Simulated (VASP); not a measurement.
# GW-BSE spectrum of Ge3N4

What does the electron-hole attraction do to the spectrum of Ge3N4? The cell has space group Fd-3m. The start is a cell from a database of measured crystal structures.

Main program and level: VASP 6.6.1; LDA; plane waves and PAW (Ge_d_GW, N_GW), in the first sound run; inputs show where later runs differ.

### 1. The structure

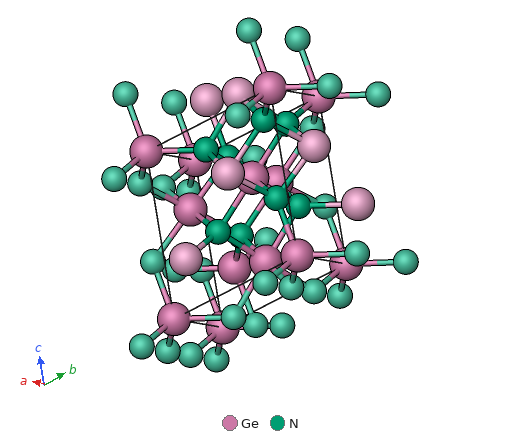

Start, viewed slightly off an axis; germanium pink, nitrogen teal. Some periodic images of atoms are drawn too.

### 2. Ground state

The orbitals come from a self-consistent LDA run with a tight EDIFF and a narrow smearing. KPOINTS_OPT adds the bands along a path, which shows whether the mesh holds the band edges.

Input file INCAR:

```
SYSTEM = Ge3N4
PREC = Accurate
ENCUT = 450
EDIFF = 1E-08
NELM = 100
ISMEAR = 0
SIGMA = 0.01
LREAL = .FALSE.
ALGO = Normal
GGA = CA
NBANDS = 76
LORBIT = 11
LWAVE = .TRUE.
LCHARG = .FALSE.
KPAR = 8
```

Input file POSCAR:

```
Ge3N4
1.0
    0.0000000000      4.1545500000      4.1545500000
    4.1545500000      0.0000000000      4.1545500000
    4.1545500000      4.1545500000      0.0000000000
Ge N
6 8
Direct
    0.6250000000      0.6250000000      0.6250000000
    0.1250000000      0.6250000000      0.6250000000
    0.6250000000      0.6250000000      0.1250000000
    0.6250000000      0.1250000000      0.6250000000
    0.0000000000      0.0000000000      0.0000000000
    0.2500000000      0.2500000000      0.2500000000
    0.3832000000      0.3832000000      0.3832000000
    0.3996000000      0.8668000000      0.8668000000
    0.3832000000      0.3832000000      0.8504000000
    0.8668000000      0.3996000000      0.8668000000
    0.8504000000      0.3832000000      0.3832000000
    0.8668000000      0.8668000000      0.8668000000
    0.3832000000      0.8504000000      0.3832000000
    0.8668000000      0.8668000000      0.3996000000
```

Input file KPOINTS:

```
Automatic mesh
0
Gamma
4 4 4
0 0 0
```

Input file KPOINTS_OPT:

```
Line mode
8
Line-mode
Reciprocal
  0.00000000   0.00000000   0.00000000 GAMMA
  0.50000000   0.00000000   0.50000000 X

  0.50000000   0.00000000   0.50000000 X
  0.50000000   0.25000000   0.75000000 W

  0.50000000   0.25000000   0.75000000 W
  0.37500000   0.37500000   0.75000000 K

  0.37500000   0.37500000   0.75000000 K
  0.00000000   0.00000000   0.00000000 GAMMA

  0.00000000   0.00000000   0.00000000 GAMMA
  0.50000000   0.50000000   0.50000000 L

  0.50000000   0.50000000   0.50000000 L
  0.62500000   0.25000000   0.62500000 U

  0.62500000   0.25000000   0.62500000 U
  0.50000000   0.25000000   0.75000000 W

  0.50000000   0.25000000   0.75000000 W
  0.50000000   0.50000000   0.50000000 L

  0.50000000   0.50000000   0.50000000 L
  0.37500000   0.37500000   0.75000000 K

  0.62500000   0.25000000   0.62500000 U
  0.50000000   0.00000000   0.50000000 X
```

Potentials, in the order of the species: Ge_d_GW and N_GW (LDA family, release 64).

Run with:

```bash
$ mpirun -np 8 vasp_std
```

Log:

```text
[banner, memory and clock lines left out]
running    8 mpi-ranks, on    1 nodes
 distrk:  each k-point on    1 cores,    8 groups
 distr:  one band on    1 cores,    1 groups

 POSCAR found type information on POSCAR GeN
 POSCAR found :  2 types and      14 ions
|                                                                             |
|           W    W    AA    RRRRR   N    N  II  N    N   GGGG   !!!           |
|           W    W   A  A   R    R  NN   N  II  NN   N  G    G  !!!           |
|           W    W  A    A  R    R  N N  N  II  N N  N  G       !!!           |
|           W WW W  AAAAAA  RRRRR   N  N N  II  N  N N  G  GGG   !            |
|           WW  WW  A    A  R   R   N   NN  II  N   NN  G    G                |
|           W    W  A    A  R    R  N    N  II  N    N   GGGG   !!!           |
|                                                                             |
|     For optimal performance we recommend to set                             |
|       NCORE = 2 up to number-of-cores-per-socket                            |
|     NCORE specifies how many cores store one orbital (NPAR=cpu/NCORE).      |
|     This setting can greatly improve the performance of VASP for DFT.       |
|     The default, NCORE=1 might be grossly inefficient on modern             |
|     multi-core architectures or massively parallel machines. Do your        |
|     Unfortunately you need to use the default for GW and RPA                |
|     calculations (for HF NCORE is supported but not extensively tested      |
|     yet).                                                                   |
|                                                                             |

 LDA part: xc-table for (Slater(with rela. corr.)+CA(PZ))
 , standard interpolation
 POSCAR, INCAR and KPOINTS ok, starting setup
 FFT: planning ... GRIDC
 FFT: planning ... GRID_SOFT
 FFT: planning ... GRID
 WAVECAR not read
 entering main loop
       N       E                     dE             d eps       ncg     rms          rms(c)
DAV:   1     0.204179123115E+04    0.20418E+04   -0.48148E+04  1608   0.510E+03
DAV:   2     0.493371016336E+03   -0.15484E+04   -0.14620E+04  1216   0.140E+03
DAV:   3    -0.140964662440E+02   -0.50747E+03   -0.48092E+03  1336   0.385E+02
DAV:   4    -0.107593124131E+03   -0.93497E+02   -0.91533E+02  1912   0.205E+02
DAV:   5    -0.117989018005E+03   -0.10396E+02   -0.10356E+02  2096   0.752E+01    0.241E+01
DAV:   6    -0.104973379554E+03    0.13016E+02   -0.45359E+01  2008   0.644E+01    0.653E+00
DAV:   7    -0.105443519115E+03   -0.47014E+00   -0.86346E+00  1888   0.171E+01    0.772E+00
DAV:   8    -0.105393453676E+03    0.50065E-01   -0.30781E-01  2088   0.411E+00    0.656E+00
DAV:   9    -0.105280262752E+03    0.11319E+00   -0.13858E-01  1680   0.290E+00    0.332E-01
DAV:  10    -0.105281171194E+03   -0.90844E-03   -0.15420E-02  1824   0.113E+00    0.215E-01
DAV:  11    -0.105281070940E+03    0.10025E-03   -0.14819E-03  2032   0.396E-01    0.830E-02
DAV:  12    -0.105281098365E+03   -0.27424E-04   -0.33672E-04  1840   0.198E-01    0.494E-02
DAV:  13    -0.105281105505E+03   -0.71397E-05   -0.59450E-05  2048   0.883E-02    0.112E-02
DAV:  14    -0.105281104122E+03    0.13824E-05   -0.84570E-06  2056   0.326E-02    0.757E-03
DAV:  15    -0.105281103865E+03    0.25695E-06   -0.23834E-06  2088   0.114E-02    0.188E-03
DAV:  16    -0.105281103883E+03   -0.17695E-07   -0.31313E-07  1768   0.426E-03    0.715E-04
DAV:  17    -0.105281103877E+03    0.63155E-08   -0.46613E-08  1368   0.215E-03
   1 F= -.10528110E+03 E0= -.10528110E+03  d E =-.235672E-39
 Start KPOINTS_OPT (optional k-point list driver)
k-point batch [1-8\80]
       N       E                     dE             ncg
DAV:   1     0.677293773857E+04   -0.49567E+04     1628
DAV:   2    -0.545760681811E+04   -0.12231E+05     1216
DAV:   3    -0.925856419002E+04   -0.38010E+04     1328
DAV:   4    -0.995652118634E+04   -0.69796E+03     1932
DAV:   5    -0.100311409299E+05   -0.74620E+02     2048
DAV:   6    -0.100343492490E+05   -0.32083E+01     1944
DAV:   7    -0.100345448207E+05   -0.19557E+00     1976
DAV:   8    -0.100345592650E+05   -0.14444E-01     1920
DAV:   9    -0.100345604849E+05   -0.12199E-02     1968
DAV:  10    -0.100345605948E+05   -0.10991E-03     1936
DAV:  11    -0.100345606051E+05   -0.10271E-04     1960
DAV:  12    -0.100345606061E+05   -0.99895E-06     1704
DAV:  13    -0.100345606062E+05   -0.96772E-07     1432
DAV:  14    -0.100345606062E+05   -0.83819E-08      992
[...]
k-point batch [73-80\80]
       N       E                     dE             ncg
DAV:   1     0.664728429759E+04   -0.16386E+05     1612
DAV:   2    -0.555584239041E+04   -0.12203E+05     1216
DAV:   3    -0.937941422817E+04   -0.38236E+04     1328
DAV:   4    -0.100448445399E+05   -0.66543E+03     1892
DAV:   5    -0.101183917131E+05   -0.73547E+02     2072
DAV:   6    -0.101218539826E+05   -0.34623E+01     1952
DAV:   7    -0.101220816022E+05   -0.22762E+00     1992
DAV:   8    -0.101220988307E+05   -0.17229E-01     1928
DAV:   9    -0.101221003299E+05   -0.14991E-02     1992
DAV:  10    -0.101221004660E+05   -0.13614E-03     1928
DAV:  11    -0.101221004791E+05   -0.13079E-04     1992
DAV:  12    -0.101221004804E+05   -0.12962E-05     1720
DAV:  13    -0.101221004805E+05   -0.13228E-06     1512
DAV:  14    -0.101221004805E+05   -0.97116E-08     1008
 writing wavefunctions
```

Run time: 2.2 min. Hardware: 8 MPI ranks of Intel Xeon Platinum 8259CL at 2.50GHz (Skylake/Cascade Lake), shared host; peak memory 2.5 GiB.

Lines that name or quote the potential files are left out of all logs, and their timing lines are given in words.

From OUTCAR (step 2):

```text
ion  position               nearest neighbor table
   1  0.625  0.625  0.625-   8 2.01   9 2.01  10 2.01  11 2.01  13 2.01  14 2.01   2 2.94   3 2.94
                             4 2.94   3 2.94   4 2.94   2 2.94
   2  0.125  0.625  0.625-   7 2.01  12 2.01  10 2.01   9 2.01  13 2.01  14 2.01   1 2.94   3 2.94
                             4 2.94   1 2.94   3 2.94   4 2.94
   3  0.625  0.625  0.125-   7 2.01  12 2.01  10 2.01  11 2.01   8 2.01  13 2.01   1 2.94   1 2.94
                             2 2.94   4 2.94   4 2.94   2 2.94
   4  0.625  0.125  0.625-   7 2.01  12 2.01   9 2.01  11 2.01   8 2.01  14 2.01   1 2.94   3 2.94
                             1 2.94   2 2.94   3 2.94   2 2.94
   5  0.000  0.000  0.000-   8 1.92  10 1.92  14 1.92  12 1.92
   6  0.250  0.250  0.250-   9 1.92  11 1.92  13 1.92   7 1.92
   7  0.383  0.383  0.383-   6 1.92   3 2.01   4 2.01   2 2.01
   8  0.400  0.867  0.867-   5 1.92   1 2.01   4 2.01   3 2.01
   9  0.383  0.383  0.850-   6 1.92   1 2.01   4 2.01   2 2.01
  10  0.867  0.400  0.867-   5 1.92   1 2.01   3 2.01   2 2.01
  11  0.850  0.383  0.383-   6 1.92   1 2.01   4 2.01   3 2.01
  12  0.867  0.867  0.867-   5 1.92   3 2.01   4 2.01   2 2.01
  13  0.383  0.850  0.383-   6 1.92   1 2.01   3 2.01   2 2.01
  14  0.867  0.867  0.400-   5 1.92   1 2.01   4 2.01   2 2.01

  LATTYP: Found a face centered cubic cell.
 ALAT       =     8.3091000000

 Subroutine GETGRP returns: Found 48 space group operations
 (whereof 24 operations were pure point group operations)

The static configuration has the point symmetry T_d .
 The point group associated with its full space group is O_h .

 Found      8 irreducible k-points:

   k-points           NKPTS =      8   k-points in BZ     NKDIM =      8   number of bands    NBANDS=     76

   dimension x,y,z NGX =    42 NGY =   42 NGZ =   42
   dimension x,y,z NGXF=    84 NGYF=   84 NGZF=   84

   ENCUT  =  450.0 eV  33.07 Ry    5.75 a.u.  10.16 10.16 10.16*2*pi/ulx,y,z

   NELECT =     124.0000    total number of electrons

 k-points in reciprocal lattice and weights: Automatic mesh
   0.00000000  0.00000000  0.00000000       0.016
   0.25000000  0.00000000  0.00000000       0.125
   0.50000000  0.00000000  0.00000000       0.062
   0.25000000  0.25000000  0.00000000       0.094
   0.50000000  0.25000000  0.00000000       0.375
  -0.25000000  0.25000000  0.00000000       0.188
   0.50000000  0.50000000  0.00000000       0.047
  -0.25000000  0.50000000  0.25000000       0.094

 average (electrostatic) potential at core
       1 -32.1835       2 -32.1835       3 -32.1835       4 -32.1835       5 -32.6718
       6 -32.6718       7 -64.6977       8 -64.6977       9 -64.6977      10 -64.6977
      11 -64.6977      12 -64.6977      13 -64.6977      14 -64.6977

 E-fermi :   4.9647

 k-point     1 :       0.0000    0.0000    0.0000
  band No.  band energies     occupation
    ...
     58       4.5749      2.00000
     59       4.5749      2.00000
     60       4.8666      2.00000
     61       4.8666      2.00000
     62       4.8666      2.00000
     63       6.7808      0.00000
     64       6.8444      0.00000
     65       6.8444      0.00000
     66       6.8444      0.00000
     67       7.3747      0.00000
    ...

 k-point     2 :       0.2500    0.0000    0.0000
  band No.  band energies     occupation
    ...
     58       4.2827      2.00000
     59       4.2827      2.00000
     60       4.6065      2.00000
     61       4.7769      2.00000
     62       4.7769      2.00000
     63       7.3992      0.00000
     64       7.8125      0.00000
     65       7.8125      0.00000
     66       8.2021      0.00000
     67       8.2991      0.00000
    ...

 k-point     3 :       0.5000    0.0000    0.0000
  band No.  band energies     occupation
    ...
     58       4.1744      2.00000
     59       4.1744      2.00000
     60       4.3093      2.00000
     61       4.7811      2.00000
     62       4.7811      2.00000
     63       8.2969      0.00000
     64       8.4048      0.00000
     65       9.4340      0.00000
     66       9.4340      0.00000
     67       9.8036      0.00000
    ...

  Total      -12.1032867    -12.1032867    -12.1032867     -0.0000000      0.0000000     -0.0000000
  in kB     -135.2109725   -135.2109725   -135.2109725     -0.0000000      0.0000000     -0.0000000
  external PRESSURE =    -135.2109725 kB  Pullay stress =       0.0000000 kB

  energy-cutoff  :      450.00
  volume of cell :      143.42
      direct lattice vectors                 reciprocal lattice vectors
     0.000000000  4.154550000  4.154550000    -0.120349978  0.120349978  0.120349978
     4.154550000  0.000000000  4.154550000     0.120349978 -0.120349978  0.120349978
     4.154550000  4.154550000  0.000000000     0.120349978  0.120349978 -0.120349978

 POSITION                                       TOTAL-FORCE (eV/Angst)
 -----------------------------------------------------------------------------------
      5.19319      5.19319      5.19319         0.000000      0.000000      0.000000
      5.19319      3.11591      3.11591         0.000000      0.000000      0.000000
      3.11591      3.11591      5.19319         0.000000      0.000000      0.000000
      3.11591      5.19319      3.11591         0.000000      0.000000      0.000000
      0.00000      0.00000      0.00000         0.000000      0.000000      0.000000
      2.07728      2.07728      2.07728         0.000000      0.000000      0.000000
      3.18405      3.18405      3.18405         0.048824      0.048824      0.048824
      7.20233      5.26132      5.26132        -0.048824      0.048824      0.048824
      5.12505      5.12505      3.18405        -0.048824     -0.048824      0.048824
      5.26132      7.20233      5.26132         0.048824     -0.048824      0.048824
      3.18405      5.12505      5.12505         0.048824     -0.048824     -0.048824
      7.20233      7.20233      7.20233        -0.048824     -0.048824     -0.048824
      5.12505      3.18405      5.12505        -0.048824      0.048824     -0.048824
      5.26132      5.26132      7.20233         0.048824      0.048824     -0.048824
 -----------------------------------------------------------------------------------
    total drift:                                0.000000      0.000000      0.000000

  FREE ENERGIE OF THE ION-ELECTRON SYSTEM (eV)
  ---------------------------------------------------
  free  energy   TOTEN  =      -105.2811038767 eV

  energy  without entropy=     -105.2811038767  energy(sigma->0) =     -105.28110388

 total charge
# of ion       s       p       d       tot
------------------------------------------
    1        0.925   1.133  10.222  12.280
    2        0.925   1.133  10.222  12.280
    3        0.925   1.133  10.222  12.280
    4        0.925   1.133  10.222  12.280
    5        0.975   1.164  10.141  12.280
    6        0.975   1.164  10.141  12.280
    7        1.204   2.441   0.000   3.645
    8        1.204   2.441   0.000   3.645
    9        1.204   2.441   0.000   3.645
   10        1.204   2.441   0.000   3.645
   11        1.204   2.441   0.000   3.645
   12        1.204   2.441   0.000   3.645
   13        1.204   2.441   0.000   3.645
   14        1.204   2.441   0.000   3.645
--------------------------------------------------
tot         15.279  26.393  61.168 102.841

[... 3 further parts left out ...]
```

This step gave:

| Property | Result |
| --- | --- |
| free energy (TOTEN) | -105.2811 eV |
| Fermi energy | 4.965 eV |
| pressure | -13.52 GPa |
| least gap on mesh and path | 1.904 eV |
| least direct gap on mesh and path | 1.914 eV |

The highest empty bands on the path are converged less tightly, to about 0.1 eV. Electronic bands along the path, in eV, zero at the valence-band top; v1 is the highest filled band, c1 the lowest empty one:

| point | v4 | v3 | v2 | v1 | c1 | c2 | c3 | c4 |
| --- | --- | --- | --- | --- | --- | --- | --- | --- |
| Γ | -0.30 | -0.01 | -0.01 | -0.01 | 1.90 | 1.97 | 1.97 | 1.97 |
| X | -0.97 | -0.97 | -0.16 | -0.16 | 4.60 | 4.60 | 5.32 | 5.32 |
| W | -1.18 | -1.18 | -0.42 | -0.42 | 4.94 | 4.94 | 5.47 | 5.47 |
| K | -1.47 | -1.15 | -0.60 | -0.04 | 4.61 | 4.69 | 5.33 | 5.40 |
| Γ | -0.30 | -0.01 | -0.01 | -0.01 | 1.90 | 1.97 | 1.97 | 1.97 |
| L | -0.70 | -0.57 | -0.10 | -0.10 | 3.42 | 3.53 | 4.56 | 4.56 |
| U | -1.47 | -1.15 | -0.60 | -0.04 | 4.61 | 4.69 | 5.33 | 5.40 |
| W | -1.18 | -1.18 | -0.42 | -0.42 | 4.94 | 4.94 | 5.47 | 5.47 |
| L | -0.70 | -0.57 | -0.10 | -0.10 | 3.42 | 3.53 | 4.56 | 4.56 |
| K | -1.47 | -1.15 | -0.60 | -0.04 | 4.61 | 4.69 | 5.33 | 5.40 |
| jump to U | -1.47 | -1.15 | -0.60 | -0.04 | 4.61 | 4.69 | 5.33 | 5.40 |
| X | -0.97 | -0.97 | -0.16 | -0.16 | 4.60 | 4.60 | 5.32 | 5.32 |

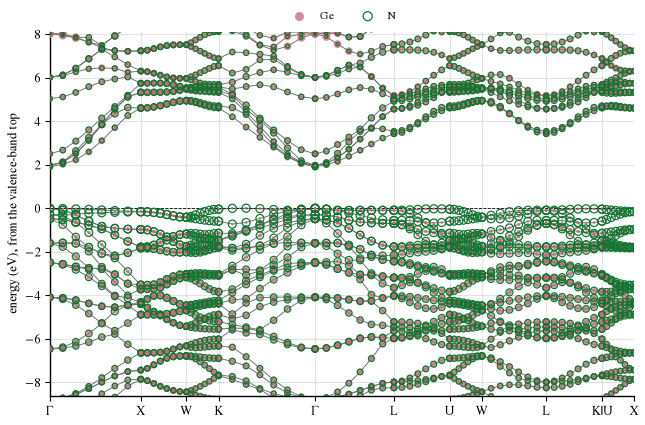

Electronic bands along the path; dots are coloured as in the legend, and their area grows with the weight.

The cell has a gap of 1.90 eV on mesh and path and a pressure of -13.5 GPa, which holds the misfit of the given cell and coordinates with this functional, and any error of cutoff, mesh and data sets. Spin-orbit coupling is left out, which can shift or reorder these edges. Forces of up to 0.085 eV/Å remain in these settings.

(Continued in part 2 of 3.)

[Lines on the potential files, build, host, timing and source positions are cut from VASP's logs without a mark.]

[Logs are printed without paths, hosts, clocks, repeated set-up lines and the standing remarks that a program may print on its own settings, such as how far it seeks lower states.]

[Hosts, paths, dates, database ids (printed as entryN), source tags and the programs' standing remarks are cut or masked in the printed files.]

[Pressures printed for these runs are not shown converged in the cutoff: they can be off by several GPa and have the wrong sign.]

[In band tables of VASP the shares of atoms and orbitals are scaled to a sum of 1 inside the atoms' spheres.]
